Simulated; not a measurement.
# Counting the atoms in a cell of CaAs₂F₁₂

CaAs₂F₁₂ (space group P4̄m2, No. 115); a = 5.470 Å and c = 7.983 Å. This is the relaxed structure, by PBEsol.

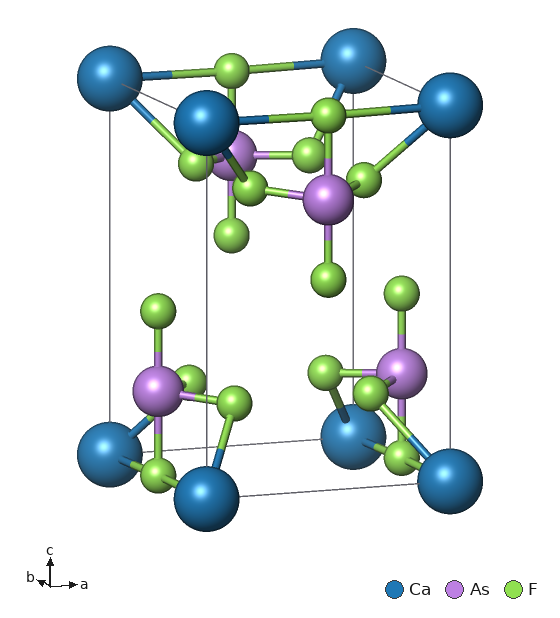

The picture shows more atoms than one cell owns: a corner is shared by eight cells, an edge by four and a face by two. That gives:

| element | place | drawn | share of each | atoms |
| --- | --- | --- | --- | --- |
| Ca | at a corner | 8 | 1/8 | 1 |
| As | on a face | 4 | 1/2 | 2 |
| F | on a face | 8 | 1/2 | 4 |
| F | inside | 8 | 1 | 8 |

So the cell holds 1 Ca, 2 As and 12 F, which is one formula unit of CaAs₂F₁₂.

Its volume is 238.85 Å³ and the atoms in it weigh 417.90 u, so the density is 417.90 × 1.6605 / 238.85 = 2.91 g/cm³.

Whether CaAs₂F₁₂ takes this structure at room conditions isn't tested here.

Cost of the run (cell relaxation, PBEsol, CaAs2F12, 15 atoms, k-mesh 5×5×4, cutoff 420 eV): 19 min of wall time on 1 thread of Arm Neoverse N1, shared host.
